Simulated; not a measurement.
# How the lattice of Mg takes up heat

Magnesium (Mg), hexagonal, space group P6₃/mmc (No. 194), a = 3.209 Å and c = 5.210 Å. The phonons behind the curve were computed with PBEsol by linear response on a 3 × 3 × 2 mesh of wavevectors (a plane-wave cutoff of 420 eV and 18 × 18 × 10 k-points).

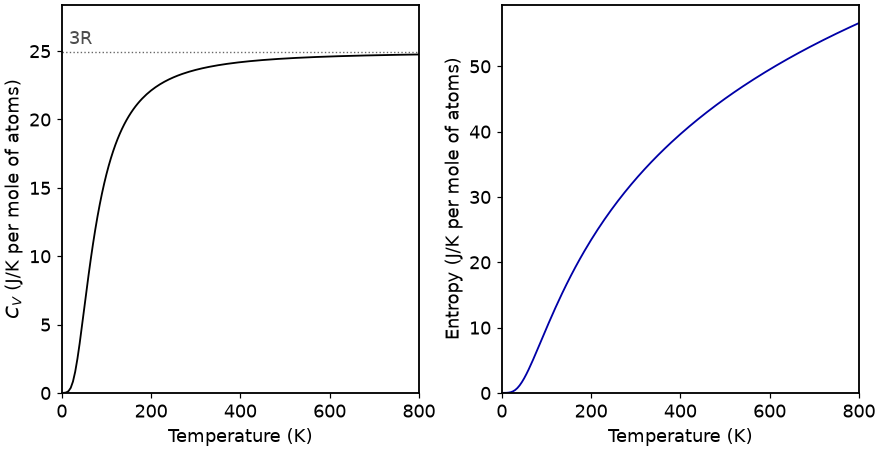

At 300 K the heat capacity is 23.6 J/K per mole of atoms, 95 % of the classical 3R = 24.9. Half of 3R is reached at 78 K and 90 % at 214 K. The highest phonon frequency is 239 cm⁻¹, which corresponds to 344 K: far below that temperature the stiffest modes are hardly excited. The vibrational entropy at 300 K is 32.7 J/K per mole of atoms. The calculation is harmonic and at constant volume, so a measured heat capacity at constant pressure lies somewhat higher at high temperature.

Measured cost: 97 s on 8 threads of Intel Xeon at 2.70GHz, shared host (DFPT phonons, PBEsol, Mg, 2 atoms, k-mesh 18×18×10, cutoff 420 eV, q-mesh 3×3×2).
